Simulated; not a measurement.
**Molecular dynamics of SiI₂F₂**

SiI₂F₂, SMILES F[Si](F)(I)I, computed with RKS r2SCAN-rvv10/def2-SVP.

The geometry comes from this level: PBE0-D4/def2-TZVP. Figures and captions count atoms from 1; the log counts them from 0 in places.

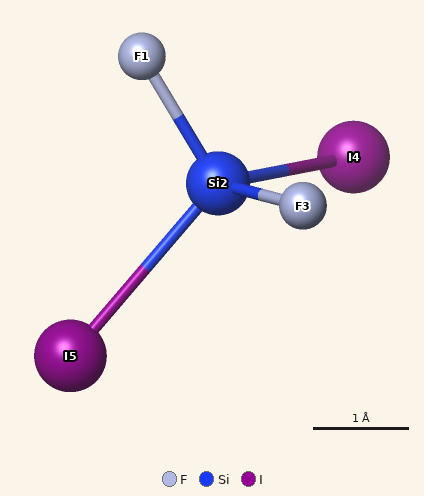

Fig. 1: The structure as given in the input (ball-and-stick view, seen at a tilt; atoms are numbered from 1 in the order of the input). Bond lengths as drawn: F–Si 1.58 Å and I–Si 2.40 Å.

## Summary

| quantity | value |
| --- | --- |
| outcome | finished |
| mean temperature over the second half | 187 K |
| trajectory | 30 steps, 30 fs |
| ensemble | nve |
| temperature in the input | 300 K |
| time step | 1 fs |
| potential energy (last step) | −29511.4867 eV |
| SCF solution under orbital rotations (last step) | stable |
| largest force (length of the vector) (last step) | 1.562 eV/Å |
| dipole moment (last step) | 0.71 D |
| hardware | 4 threads of Arm Neoverse V1, 23 GiB of memory available, shared host |
| wall time | 1.8 min (CPU time 6.8 min) |
| peak memory | 0.2 GiB |

## Remarks

So short a trajectory is not equilibrated.

## Input file
```yaml
crystal:
  periodic: [false, false, false]
  atoms:
    - {symbol: F, position_ang: [1.308726, -1.066162, 0.018904]}
    - {symbol: Si, position_ang: [0.066241, -0.097386, 0.103157]}
    - {symbol: F, position_ang: [-0.469409, -0.167181, 1.585602]}
    - {symbol: I, position_ang: [-1.643870, -0.885964, -1.384683]}
    - {symbol: I, position_ang: [0.788214, 2.143193, -0.364381]}
basis:
  gaussian: {orbitals: def2-SVP}
hamiltonian: {xc: {name: r2SCAN}, dispersion: rvv10}
md: {timestep: 1 fs, n_steps: 30, ensemble: nve, temperature: 300, initial_velocities: maxwell_boltzmann, seed: 262}
```

Run as:
```bash
dft run in.yaml --threads 4 --pin off --events-out ev --progress --plain --max-ram 10444MiB
```

## What the program printed
```
Functional definition: r2SCAN+rVV10
  name "r2SCAN+rVV10"
  cite "Furness, Kaplan, Ning, Perdew & Sun, J. Phys. Chem. Lett. 11, 8208 (2020) doi:10.1021/acs.jpclett.0c02405"
  cite "Furness, Kaplan, Ning, Perdew & Sun, J. Phys. Chem. Lett. 11, 9248 (2020) doi:10.1021/acs.jpclett.0c03077"
  cite "Vydrov & Van Voorhis, J. Chem. Phys. 133, 244103 (2010) doi:10.1063/1.3521275"
  cite "Sabatini, Gorni & de Gironcoli, Phys. Rev. B 87, 041108(R) (2013) doi:10.1103/PhysRevB.87.041108"
  cite "Ning et al., Phys. Rev. B 106, 075422 (2022) doi:10.1103/PhysRevB.106.075422"
  parent "r2scan"
  parameter k0 = 0.174
  parameter k1 = 0.065
  parameter a1 = 4.9479
  exchange = r2scan_x(k0 = k0, k1 = k1, a1 = a1)
  correlation = r2scan_c + rvv10(11.95, 0.0093)
1124 factors; their error is unknown
mean field evaluation 1: about -29509.1332 eV, gradient 4.0e1 eV
mean field evaluation 2: about -29502.7733 eV, gradient 7.6e1 eV
mean field evaluation 4: about -29511.5939 eV, gradient 1.4e0 eV
mean field evaluation 8: about -29511.5978 eV, gradient 1.4e-2 eV
mean field evaluation 16: about -29511.5501 eV, gradient 6.0e-6 eV
mean field -29511.55005902 eV, -1084.5294610218 hartree, gradient 6.1e-6 eV, S^2 0.000000; 0 other end points of the search recorded, 0 dependent functions left out
the calculation of the forces begins
reference -29511.55006673 eV, -1084.5294613051 hartree; 41, 41 occupied and 57, 57 virtual orbitals, 1124 factors
md step     0: t =     0.00 fs  T =   300.0 K  F+E_penalty+E_count = -29511.55005902 eV  E_kin = 0.116334 eV  conserved = -29511.43372502 eV  (27 SCF iters)
these checks for a lower state are left out or cut short: starts, cluster_reference, orbital_swaps, neighbouring_geometries, increment
1124 factors; their error is unknown
mean field -29511.55648786 eV, -1084.5296972772 hartree, gradient 8.9e-5 eV, S^2 0.000000; 0 other end points of the search recorded, 0 dependent functions left out
the calculation of the forces begins
reference -29511.55649556 eV, -1084.5296975603 hartree; 41, 41 occupied and 57, 57 virtual orbitals, 1124 factors
md step     1: t =     1.00 fs  T =   316.5 K  F+E_penalty+E_count = -29511.55648786 eV  E_kin = 0.122714 eV  conserved = -29511.43377431 eV  (27 SCF iters)
[... from here on the SCF iterations and repeated set-up lines of each step are left out, up to the last step ...]
md step     2: t =     2.00 fs  T =   330.6 K  F+E_penalty+E_count = -29511.56202529 eV  E_kin = 0.128211 eV  conserved = -29511.43381417 eV  (29 SCF iters)
md step     3: t =     3.00 fs  T =   340.9 K  F+E_penalty+E_count = -29511.56601753 eV  E_kin = 0.132176 eV  conserved = -29511.43384133 eV  (29 SCF iters)
md step     4: t =     4.00 fs  T =   345.9 K  F+E_penalty+E_count = -29511.56800617 eV  E_kin = 0.134151 eV  conserved = -29511.43385489 eV  (29 SCF iters)
md step     5: t =     5.00 fs  T =   345.3 K  F+E_penalty+E_count = -29511.56774790 eV  E_kin = 0.133893 eV  conserved = -29511.43385514 eV  (28 SCF iters)
md step     6: t =     6.00 fs  T =   338.8 K  F+E_penalty+E_count = -29511.56521308 eV  E_kin = 0.131370 eV  conserved = -29511.43384284 eV  (29 SCF iters)
md step     7: t =     7.00 fs  T =   326.9 K  F+E_penalty+E_count = -29511.56057093 eV  E_kin = 0.126751 eV  conserved = -29511.43381987 eV  (29 SCF iters)
md step     8: t =     8.00 fs  T =   310.4 K  F+E_penalty+E_count = -29511.55416067 eV  E_kin = 0.120372 eV  conserved = -29511.43378865 eV  (29 SCF iters)
md step     9: t =     9.00 fs  T =   290.6 K  F+E_penalty+E_count = -29511.54645474 eV  E_kin = 0.112702 eV  conserved = -29511.43375245 eV  (28 SCF iters)
md step    10: t =    10.00 fs  T =   269.0 K  F+E_penalty+E_count = -29511.53801411 eV  E_kin = 0.104300 eV  conserved = -29511.43371392 eV  (28 SCF iters)
md step    11: t =    11.00 fs  T =   247.0 K  F+E_penalty+E_count = -29511.52944059 eV  E_kin = 0.095764 eV  conserved = -29511.43367620 eV  (29 SCF iters)
md step    12: t =    12.00 fs  T =   226.1 K  F+E_penalty+E_count = -29511.52132510 eV  E_kin = 0.087683 eV  conserved = -29511.43364240 eV  (28 SCF iters)
md step    13: t =    13.00 fs  T =   207.8 K  F+E_penalty+E_count = -29511.51419774 eV  E_kin = 0.080583 eV  conserved = -29511.43361490 eV  (28 SCF iters)
md step    14: t =    14.00 fs  T =   193.1 K  F+E_penalty+E_count = -29511.50848508 eV  E_kin = 0.074889 eV  conserved = -29511.43359610 eV  (28 SCF iters)
md step    15: t =    15.00 fs  T =   182.8 K  F+E_penalty+E_count = -29511.50447478 eV  E_kin = 0.070887 eV  conserved = -29511.43358810 eV  (28 SCF iters)
md step    16: t =    16.00 fs  T =   177.2 K  F+E_penalty+E_count = -29511.50229011 eV  E_kin = 0.068699 eV  conserved = -29511.43359113 eV  (27 SCF iters)
md step    17: t =    17.00 fs  T =   176.1 K  F+E_penalty+E_count = -29511.50188087 eV  E_kin = 0.068276 eV  conserved = -29511.43360494 eV  (28 SCF iters)
md step    18: t =    18.00 fs  T =   179.0 K  F+E_penalty+E_count = -29511.50302693 eV  E_kin = 0.069399 eV  conserved = -29511.43362836 eV  (29 SCF iters)
md step    19: t =    19.00 fs  T =   184.9 K  F+E_penalty+E_count = -29511.50535728 eV  E_kin = 0.071698 eV  conserved = -29511.43365936 eV  (27 SCF iters)
md step    20: t =    20.00 fs  T =   192.6 K  F+E_penalty+E_count = -29511.50838357 eV  E_kin = 0.074688 eV  conserved = -29511.43369557 eV  (28 SCF iters)
md step    21: t =    21.00 fs  T =   200.7 K  F+E_penalty+E_count = -29511.51154403 eV  E_kin = 0.077811 eV  conserved = -29511.43373298 eV  (28 SCF iters)
md step    22: t =    22.00 fs  T =   207.6 K  F+E_penalty+E_count = -29511.51426023 eV  E_kin = 0.080493 eV  conserved = -29511.43376735 eV  (28 SCF iters)
md step    23: t =    23.00 fs  T =   212.0 K  F+E_penalty+E_count = -29511.51599999 eV  E_kin = 0.082205 eV  conserved = -29511.43379490 eV  (27 SCF iters)
md step    24: t =    24.00 fs  T =   212.8 K  F+E_penalty+E_count = -29511.51633913 eV  E_kin = 0.082527 eV  conserved = -29511.43381252 eV  (28 SCF iters)
md step    25: t =    25.00 fs  T =   209.4 K  F+E_penalty+E_count = -29511.51501141 eV  E_kin = 0.081192 eV  conserved = -29511.43381892 eV  (28 SCF iters)
md step    26: t =    26.00 fs  T =   201.5 K  F+E_penalty+E_count = -29511.51193486 eV  E_kin = 0.078122 eV  conserved = -29511.43381332 eV  (28 SCF iters)
md step    27: t =    27.00 fs  T =   189.3 K  F+E_penalty+E_count = -29511.50721814 eV  E_kin = 0.073422 eV  conserved = -29511.43379624 eV  (29 SCF iters)
md step    28: t =    28.00 fs  T =   173.7 K  F+E_penalty+E_count = -29511.50114485 eV  E_kin = 0.067374 eV  conserved = -29511.43377062 eV  (28 SCF iters)
md step    29: t =    29.00 fs  T =   155.7 K  F+E_penalty+E_count = -29511.49413347 eV  E_kin = 0.060394 eV  conserved = -29511.43373986 eV  (29 SCF iters)
these checks for a lower state are left out or cut short: starts, cluster_reference, orbital_swaps, neighbouring_geometries, increment
1124 factors; their error is unknown
mean field -29511.48668427 eV, -1084.5271320429 hartree, gradient 4.2e-6 eV, S^2 0.000000; 0 other end points of the search recorded, 0 dependent functions left out
the calculation of the forces begins
reference -29511.48669197 eV, -1084.5271323257 hartree; 41, 41 occupied and 57, 57 virtual orbitals, 1124 factors
1124 factors; their error is unknown
mean field evaluation 256: about -29511.4867 eV, gradient 1.1e-2 eV
mean field -29511.48668427 eV, -1084.5271320429 hartree, gradient 4.2e-6 eV, S^2 0.000000; 1 other end points of the search recorded, 0 dependent functions left out
the calculation of the forces begins
reference -29511.48669197 eV, -1084.5271323257 hartree; 41, 41 occupied and 57, 57 virtual orbitals, 1124 factors
md step    30: t =    30.00 fs  T =   136.6 K  F+E_penalty+E_count = -29511.48668427 eV  E_kin = 0.052977 eV  conserved = -29511.43370760 eV  (27 SCF iters)
```

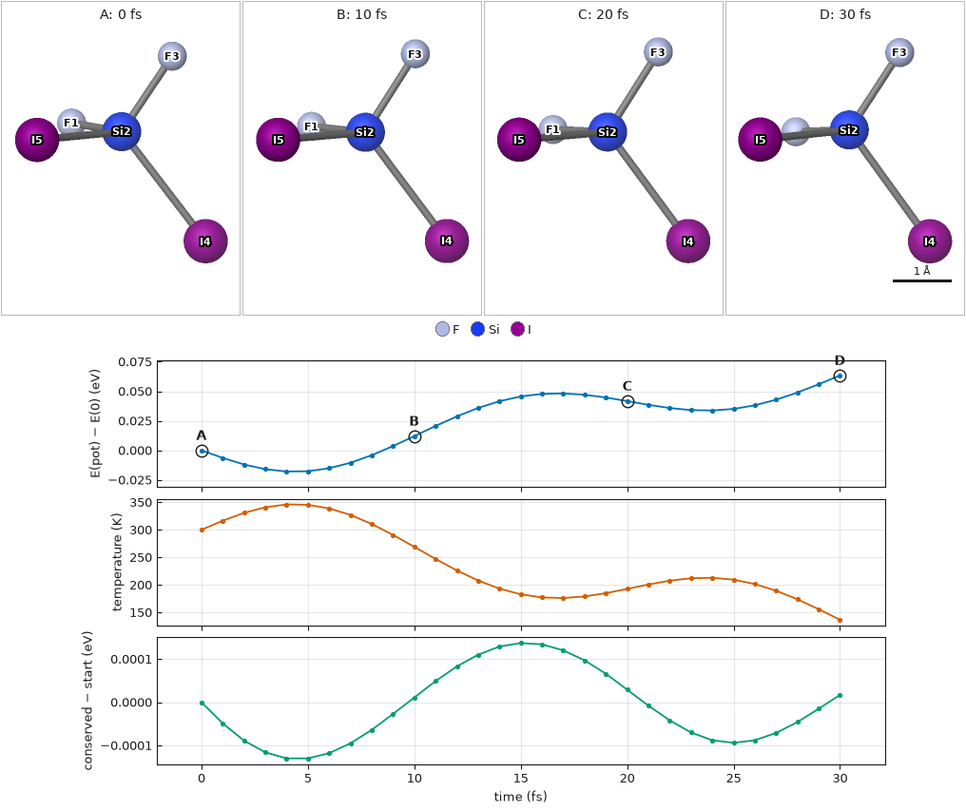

Fig. 2: Frames of the molecular dynamics (ball-and-stick, seen at a tilt) above the curves, on which the letters mark them. The trajectory kept here has 31 frames over 30 fs. The temperature starts at 300 K, ranges from 137 to 346 K and averages 187 K over the second half. The potential energy ends 0.063 eV above its first value. The conserved quantity stays within 0.00027 eV. After an unweighted best fit of the last frame on the first, the root-mean-square displacement is 0.08 Å.

```
Total energy: -29511.48669197 eV, -1084.5271323257 hartree
Atom 0 at     1.247240    -0.996647    -0.122931 Å, force     1.183282    -0.979383     0.281179 eV/Å
Atom 1 at     0.006421    -0.070149     0.148707 Å, force    -0.753652     0.890776    -0.473545 eV/Å
Atom 2 at    -0.510482    -0.169824     1.660514 Å, force     0.088953    -0.074036     0.105165 eV/Å
Atom 3 at    -1.636266    -0.905972    -1.386561 Å, force    -0.376535     0.024135    -0.040575 eV/Å
Atom 4 at     0.809203     2.147162    -0.362564 Å, force    -0.142048     0.138508     0.127777 eV/Å
Dipole moment:    -0.068739     0.089527    -0.094766 e Å
```

## Trajectory as extended XYZ (Å, eV, eV/Å), 18 of the 31 frames kept, from step=0 to step=30
```
5
Properties=species:S:1:pos:R:3:forces:R:3 step=0 time_fs=0.0 energy=-29511.55006 temperature=300.0
F     1.3087   -1.0662    0.0189    0.9197  -0.7125  -0.0782
Si    0.0662   -0.0974    0.1032   -0.4363   0.6408  -0.8630
F    -0.4694   -0.1672    1.5856   -0.4072  -0.0399   1.0910
I    -1.6439   -0.8860   -1.3847   -0.1311  -0.0604  -0.1143
I     0.7882    2.1432   -0.3644    0.0548   0.1720  -0.0354
5
Properties=species:S:1:pos:R:3:forces:R:3 step=2 time_fs=2.0 energy=-29511.56202 temperature=330.6
F     1.3103   -1.0650    0.0064    0.4834  -0.3860  -0.0168
Si    0.0544   -0.0921    0.1050    0.0568   0.3197  -0.8244
F    -0.4724   -0.1674    1.5920   -0.3763  -0.0442   1.0174
I    -1.6425   -0.8871   -1.3843   -0.2015  -0.0750  -0.1488
I     0.7897    2.1430   -0.3643    0.0375   0.1854  -0.0273
5
Properties=species:S:1:pos:R:3:forces:R:3 step=4 time_fs=4.0 energy=-29511.56801 temperature=345.9
F     1.3129   -1.0647   -0.0061    0.0363  -0.0538   0.0517
Si    0.0426   -0.0864    0.1057    0.5182  -0.0162  -0.6607
F    -0.4762   -0.1676    1.6004   -0.3026  -0.0403   0.8159
I    -1.6411   -0.8882   -1.3839   -0.2738  -0.0914  -0.1865
I     0.7911    2.1428   -0.3642    0.0219   0.2017  -0.0204
5
Properties=species:S:1:pos:R:3:forces:R:3 step=5 time_fs=5.0 energy=-29511.56775 temperature=345.3
F     1.3142   -1.0646   -0.0123   -0.1723   0.1000   0.0867
Si    0.0369   -0.0836    0.1057    0.7201  -0.1749  -0.5383
F    -0.4783   -0.1678    1.6052   -0.2529  -0.0352   0.6747
I    -1.6405   -0.8887   -1.3838   -0.3097  -0.1001  -0.2059
I     0.7918    2.1428   -0.3641    0.0147   0.2102  -0.0172
5
Properties=species:S:1:pos:R:3:forces:R:3 step=7 time_fs=7.0 energy=-29511.56057 temperature=326.9
F     1.3166   -1.0642   -0.0246   -0.5346   0.3647   0.1546
Si    0.0264   -0.0781    0.1052    1.0489  -0.4543  -0.2359
F    -0.4829   -0.1682    1.6159   -0.1370  -0.0200   0.3361
I    -1.6393   -0.8899   -1.3835   -0.3787  -0.1172  -0.2436
I     0.7933    2.1427   -0.3640    0.0014   0.2269  -0.0111
5
Properties=species:S:1:pos:R:3:forces:R:3 step=9 time_fs=9.0 energy=-29511.54645 temperature=290.6
F     1.3179   -1.0631   -0.0365   -0.8058   0.5594   0.2171
Si    0.0173   -0.0732    0.1044    1.2700  -0.6674   0.1023
F    -0.4877   -0.1686    1.6272   -0.0121  -0.0005  -0.0369
I    -1.6382   -0.8911   -1.3833   -0.4411  -0.1328  -0.2775
I     0.7948    2.1427   -0.3640   -0.0110   0.2414  -0.0049
5
Properties=species:S:1:pos:R:3:forces:R:3 step=11 time_fs=11.0 energy=-29511.52944 temperature=247.0
F     1.3176   -1.0608   -0.0481   -0.9759   0.6776   0.2720
Si    0.0100   -0.0692    0.1037    1.3842  -0.8040   0.4286
F    -0.4926   -0.1690    1.6385    0.1081   0.0195  -0.3982
I    -1.6373   -0.8923   -1.3832   -0.4936  -0.1449  -0.3043
I     0.7962    2.1428   -0.3639   -0.0228   0.2519   0.0019
5
Properties=species:S:1:pos:R:3:forces:R:3 step=12 time_fs=12.0 energy=-29511.52133 temperature=226.1
F     1.3167   -1.0592   -0.0536   -1.0220   0.7073   0.2963
Si    0.0070   -0.0677    0.1036    1.4025  -0.8421   0.5751
F    -0.4950   -0.1692    1.6439    0.1633   0.0286  -0.5630
I    -1.6369   -0.8929   -1.3832   -0.5152  -0.1491  -0.3141
I     0.7970    2.1429   -0.3638   -0.0286   0.2552   0.0057
5
Properties=species:S:1:pos:R:3:forces:R:3 step=14 time_fs=14.0 energy=-29511.50848 temperature=193.1
F     1.3133   -1.0548   -0.0643   -1.0361   0.7086   0.3380
Si    0.0025   -0.0654    0.1039    1.3642  -0.8566   0.8167
F    -0.4995   -0.1696    1.6537    0.2600   0.0431  -0.8438
I    -1.6361   -0.8942   -1.3832   -0.5475  -0.1527  -0.3250
I     0.7984    2.1431   -0.3637   -0.0405   0.2575   0.0142
5
Properties=species:S:1:pos:R:3:forces:R:3 step=16 time_fs=16.0 energy=-29511.50229 temperature=177.2
F     1.3079   -1.0491   -0.0743   -0.9481   0.6341   0.3694
Si   -0.0001   -0.0643    0.1054    1.2307  -0.7896   0.9741
F    -0.5034   -0.1699    1.6618    0.3347   0.0510  -1.0448
I    -1.6356   -0.8956   -1.3834   -0.5645  -0.1493  -0.3230
I     0.7998    2.1433   -0.3636   -0.0529   0.2538   0.0243
5
Properties=species:S:1:pos:R:3:forces:R:3 step=18 time_fs=18.0 energy=-29511.50303 temperature=179.0
F     1.3006   -1.0420   -0.0835   -0.7624   0.4875   0.3890
Si   -0.0011   -0.0642    0.1082    1.0094  -0.6444   1.0375
F    -0.5067   -0.1700    1.6678    0.3849   0.0512  -1.1550
I    -1.6352   -0.8970   -1.3836   -0.5660  -0.1384  -0.3076
I     0.8013    2.1437   -0.3635   -0.0658   0.2442   0.0361
5
Properties=species:S:1:pos:R:3:forces:R:3 step=19 time_fs=19.0 energy=-29511.50536 temperature=184.9
F     1.2963   -1.0381   -0.0879   -0.6354   0.3891   0.3938
Si   -0.0010   -0.0645    0.1101    0.8691  -0.5445   1.0329
F    -0.5081   -0.1701    1.6699    0.4001   0.0484  -1.1743
I    -1.6351   -0.8977   -1.3838   -0.5613  -0.1303  -0.2951
I     0.8020    2.1439   -0.3635   -0.0725   0.2374   0.0427
5
Properties=species:S:1:pos:R:3:forces:R:3 step=21 time_fs=21.0 energy=-29511.51154 temperature=200.7
F     1.2868   -1.0297   -0.0959   -0.3217   0.1488   0.3925
Si   -0.0001   -0.0657    0.1150    0.5406  -0.2971   0.9518
F    -0.5102   -0.1701    1.6724    0.4096   0.0369  -1.1397
I    -1.6349   -0.8991   -1.3841   -0.5423  -0.1093  -0.2616
I     0.8033    2.1443   -0.3634   -0.0863   0.2207   0.0569
5
Properties=species:S:1:pos:R:3:forces:R:3 step=23 time_fs=23.0 energy=-29511.51600 temperature=212.0
F     1.2767   -1.0210   -0.1032    0.0522  -0.1347   0.3764
Si    0.0016   -0.0673    0.1213    0.1712  -0.0022   0.7777
F    -0.5114   -0.1700    1.6725    0.3895   0.0188  -1.0079
I    -1.6350   -0.9006   -1.3846   -0.5128  -0.0831  -0.2187
I     0.8047    2.1449   -0.3632   -0.1001   0.2011   0.0725
5
Properties=species:S:1:pos:R:3:forces:R:3 step=25 time_fs=25.0 energy=-29511.51501 temperature=209.4
F     1.2667   -1.0126   -0.1097    0.4473  -0.4321   0.3484
Si    0.0036   -0.0689    0.1285   -0.1959   0.3095   0.5148
F    -0.5119   -0.1699    1.6707    0.3386  -0.0045  -0.7826
I    -1.6352   -0.9021   -1.3851   -0.4764  -0.0535  -0.1695
I     0.8060    2.1455   -0.3631   -0.1136   0.1806   0.0889
5
Properties=species:S:1:pos:R:3:forces:R:3 step=26 time_fs=26.0 energy=-29511.51193 temperature=201.5
F     1.2620   -1.0087   -0.1126    0.6369  -0.5741   0.3320
Si    0.0045   -0.0695    0.1325   -0.3618   0.4591   0.3519
F    -0.5119   -0.1699    1.6691    0.3016  -0.0176  -0.6374
I    -1.6353   -0.9029   -1.3854   -0.4567  -0.0380  -0.1436
I     0.8067    2.1458   -0.3630   -0.1200   0.1706   0.0971
5
Properties=species:S:1:pos:R:3:forces:R:3 step=28 time_fs=28.0 energy=-29511.50114 temperature=173.7
F     1.2536   -1.0019   -0.1181    0.9657  -0.8191   0.3006
Si    0.0059   -0.0703    0.1406   -0.6240   0.7187  -0.0307
F    -0.5114   -0.1698    1.6651    0.2063  -0.0455  -0.2918
I    -1.6357   -0.9044   -1.3859   -0.4161  -0.0066  -0.0912
I     0.8080    2.1464   -0.3628   -0.1319   0.1525   0.1131
5
Properties=species:S:1:pos:R:3:forces:R:3 step=30 time_fs=30.0 energy=-29511.48668 temperature=136.6
F     1.2472   -0.9966   -0.1229    1.1833  -0.9794   0.2812
Si    0.0064   -0.0701    0.1487   -0.7537   0.8908  -0.4735
F    -0.5105   -0.1698    1.6605    0.0890  -0.0740   0.1052
I    -1.6363   -0.9060   -1.3866   -0.3765   0.0241  -0.0406
I     0.8092    2.1472   -0.3626   -0.1420   0.1385   0.1278
```
